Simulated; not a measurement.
# Magnetic order in a calculation of GdCo₂Si₂

GdCo₂Si₂, tetragonal, space group I4/mmm (No. 139). Collinear spins, PBEsol+U. Red arrows stand for moments up, blue ones for moments down; the arrows' direction in space is only a way to draw them. Other atoms are drawn small. Thin lines mark a cell that repeats in the calculation.

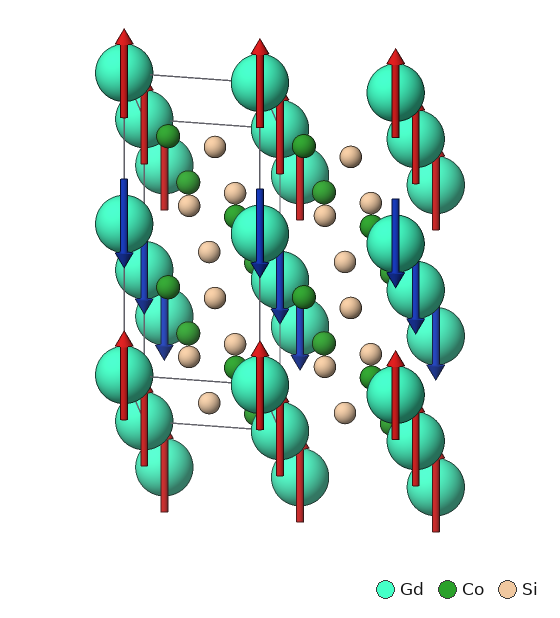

The Gd atoms carry 7.06 μB each, as the program attributes them to the atoms. Counted once each, as many moments point up as down, so the order is antiferromagnetic; the picture shows some atoms more than once. Seen from any one Gd atom, of the 4 Gd at 3.87 Å, 2 are parallel and 2 antiparallel; all four Gd at 5.47 Å are antiparallel; of the 8 Gd at 5.60 Å, 4 are parallel and 4 antiparallel. One run doesn't tell whether another order has a lower energy.

Run time: 82 s on 8 threads of Arm Neoverse V2, shared host (SCF, PBEsol+U, spin-polarised, GdCo2Si2, 10 atoms, k-mesh 14×7×14, cutoff 420 eV).
